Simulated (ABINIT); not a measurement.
# NiO2 (P-3m1): G0W0 in ABINIT against the screening cutoff in the self-energy, part 2 of 2

Aim: move the screening cutoff in the self-energy of a G0W0 run on NiO2 (P-3m1) over a wide range.

ABINIT 10.8.3; LDA and many-body steps on it, plane waves. Known limits of the many-body steps: not at the basis limit; no spin polarisation; d states lean on the start; coarse k mesh.

So far. Step 5 (2.3 Ha): The gap on the mesh goes from 1.12 eV to 2.60 eV, a correction of +1.47 eV. Step 6 (3.2 Ha): Against the run before, the gap moves by −0.335 eV.

**7. 4.9 Ha**

Level of this step: G0W0 on LDA, plane waves, norm-conserving pseudopotentials (ABINIT).

run.abi reads:

```
acell 3*1.0 Angstrom
rprim 
  2.798781865034 -0.000000000008 0.000000000000
  -1.399390932510 2.423816194775 0.000000000000
  0.000000000000 0.000000000000 4.618273000000
ntypat 2
znucl 28 8
natom 3
typat 1 2 2
xred 
  0.000000000000 0.000000000000 0.500000000000
  0.666666666667 0.333333333333 0.706039000000
  0.333333333333 0.666666666667 0.293961000000
pp_dirpath "pseudos"
pseudos "Ni.upf, O.upf"
ecut 45
ngkpt 3 3 2
nshiftk 1
shiftk 0 0 0
kptopt 1
chksymbreak 0
istwfk *1
occopt 1
irdwfk 1
optdriver 4
nband 65
gwcalctyp 0
ecutsigx 45
symsigma 1
nkptgw 3
kptgw 
  0.0000000000 0.0000000000 0.5000000000
  0.3333333333 0.0000000000 0.5000000000
  0.0000000000 0.0000000000 0.0000000000
bdgw 
  13 17
  14 17
  14 17
ecuteps 4.9
irdscr 1
ppmodel 1
indata_prefix "in"
outdata_prefix "out"
tmpdata_prefix "tmp"
```

On the command line:

```console
> OMP_NUM_THREADS=1 mpirun -n 4 abinit run.abi > log
```

Log:

```text
.Version 10.8.3 of ABINIT. v10.8.2 released Aug 2026.

 Symmetries : space group P-3 m 1 (#164); Bravais hP (primitive hexag.)
[... echo of the input left out ...]
== DATASET  1 ==================================================================
-   mpi_nproc: 4, omp_nthreads: 1 (-1 if OMP is not activated)

--- !DatasetInfo
iteration_state: {dtset: 1, }
dimensions: {natom: 3, nkpt: 6, mband: 65, nsppol: 1, nspinor: 1, nspden: 1, mpw: 3078, }
cutoff_energies: {ecut:  45.0, pawecutdg:  -1.0, }
[...]
Band     E0 <VxcDFT>   SigX SigC(E0)      Z dSigC/dE  Sig(E)    E-E0       E
[...]
16   5.048 -27.175 -23.374  -1.881   0.736  -0.359 -25.762   1.413   6.461
       17   5.048 -27.175 -23.374  -1.881   0.736  -0.359 -25.762   1.413   6.461

== END DATASET(S) ==============================================================
================================================================================

 -outvars: echo values of variables after computation  --------
           etotal      0.0000000000E+00
            nband          65
             nkpt           6
          spgroup         164
 [... the other variables as echoed above ...]

 Calculation completed.
```

Run time: 3.3 s. Hardware: 4 MPI ranks of Arm Neoverse V2, shared host; peak memory 0.39 GiB; 13 s of CPU time.

This step gave:

```yaml
g0w0_gap_on_the_points_computed: 2.022 eV
starting_gap_on_the_mesh: 1.123 eV
k_of_the_valence_top: 0, 0, 0.5
k_of_the_conduction_bottom: 0.3333, 0, 0.5
least_direct_g0w0_gap_on_the_computed_points: 2.558 eV
```

Against the run before, the gap moves by −0.239 eV.

**8. 6.5 Ha**

Changes to run.abi since step 7:

```diff
@@ -38,3 +38,3 @@
   14 17
-ecuteps 4.9
+ecuteps 6.5
 irdscr 1
```

Log:

```text
.Version 10.8.3 of ABINIT. v10.8.2 released Aug 2026.

 Symmetries : space group P-3 m 1 (#164); Bravais hP (primitive hexag.)
[... echo of the input left out ...]
== DATASET  1 ==================================================================
-   mpi_nproc: 4, omp_nthreads: 1 (-1 if OMP is not activated)

--- !DatasetInfo
iteration_state: {dtset: 1, }
dimensions: {natom: 3, nkpt: 6, mband: 65, nsppol: 1, nspinor: 1, nspden: 1, mpw: 3078, }
cutoff_energies: {ecut:  45.0, pawecutdg:  -1.0, }
[...]
Band     E0 <VxcDFT>   SigX SigC(E0)      Z dSigC/dE  Sig(E)    E-E0       E
[...]
16   5.048 -27.175 -23.374  -1.837   0.732  -0.365 -25.737   1.438   6.486
       17   5.048 -27.175 -23.374  -1.837   0.732  -0.365 -25.737   1.438   6.486

== END DATASET(S) ==============================================================
================================================================================

 -outvars: echo values of variables after computation  --------
           etotal      0.0000000000E+00
            nband          65
             nkpt           6
          spgroup         164
 [... the other variables as echoed above ...]

 Calculation completed.
```

Elapsed: 4 s, on 4 MPI ranks; peak memory 0.42 GiB.

Numbers from this step:

```yaml
g0w0_gap_on_the_points_computed: 2.027 eV
starting_gap_on_the_mesh: 1.123 eV
k_of_the_valence_top: 0, 0, 0.5
k_of_the_conduction_bottom: 0.3333, 0, 0.5
least_direct_g0w0_gap_on_the_computed_points: 2.543 eV
```

Against the run before, the gap moves by +0.005 eV.

**9. Side by side**

Times are wall times on 4 MPI ranks of Arm Neoverse V2, shared host, good to a factor of about two. A run's time includes the screening step that it read.

| run | mesh | bands | screening cutoff (eV) | DFT gap (eV) | gap on the mesh (eV) | direct (eV) | ε∞ used | time |
| --- | --- | --- | --- | --- | --- | --- | --- | --- |
| 0.7 Ha | 3×3×2 | 65 | 19 | 1.123 | 3.494 | 4.663 | 9.14 | 8.3 s |
| 1.3 Ha | 3×3×2 | 65 | 35.4 | 1.123 | 2.875 | 3.364 | 9.14 | 8.4 s |
| 2.3 Ha | 3×3×2 | 65 | 62.6 | 1.123 | 2.596 | 3.035 | 9.14 | 8.4 s |
| 3.2 Ha | 3×3×2 | 65 | 87.1 | 1.123 | 2.261 | 2.763 | 9.14 | 8.7 s |
| 4.9 Ha | 3×3×2 | 65 | 133.3 | 1.123 | 2.022 | 2.558 | 9.14 | 9.2 s |
| 6.5 Ha | 3×3×2 | 65 | 176.9 | 1.123 | 2.027 | 2.543 | 9.14 | 9.9 s |

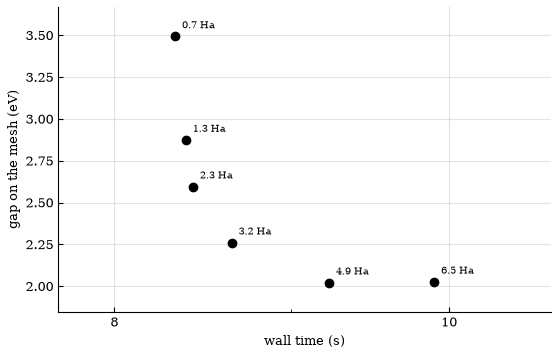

Result against wall time.

**10. Results**

| Quantity | Value |
| --- | --- |
| 0.7 Ha | 3.494 eV |
| 1.3 Ha | 2.875 eV |
| 2.3 Ha | 2.596 eV |
| 3.2 Ha | 2.261 eV |
| 4.9 Ha | 2.022 eV |
| 6.5 Ha | 2.027 eV |
| known limits | not at the basis limit; no spin polarisation; d states lean on the start; coarse k mesh |

**Reading.** The setting moved: screening cutoff in the self-energy. From 0.7 Ha to 6.5 Ha the gap moves by −1.47 eV. It holds to 0.03 eV from 4.9 Ha on. Bands and screening cutoff are coupled, so a series along one setting does not show full convergence. Bands and cutoff are finite, so the gap is not at the basis limit. The miss can reach some tenths of an eV and take either sign; the mesh is an error of its own. In the G0W0 runs levels were corrected at 3 k points alone, so a gap called «on the mesh» is the least over those, and an edge elsewhere would be missed. The 3×3×2 mesh is coarse for this cell, which bears on the long-range parts of exchange and screening. The runs have no spin polarisation. For a closed low-spin shell that is the natural state; where a d or f shell is open it is a constraint, and the gap is then not the crystal's own. With d states at the gap, one-shot GW leans hard on its start.

[Paths, hosts, dates, memory and timing lines, banners, echoed tables and standing remarks are left out of the program output.]

[Logs are printed without paths, hosts, clocks, repeated set-up lines and the standing remarks that a program may print on its own settings, such as how far it seeks lower states.]

[Runs of the session that timed out or met a known fault of the program may be left out.]

[Hosts, paths, dates, database ids (printed as entryN), source tags and the programs' standing remarks are cut or masked in the printed files.]

[G0W0 gaps are taken among the corrected bands and points alone; a level outside them can change the order at an edge.]

[Where the unnamed code stands beside ABINIT at settings called matched, ABINIT's density can come from a denser mesh and the files from another edition; pairs whose starting gaps differed by over 0.03 eV were left out, so agreement reads better than it is.]
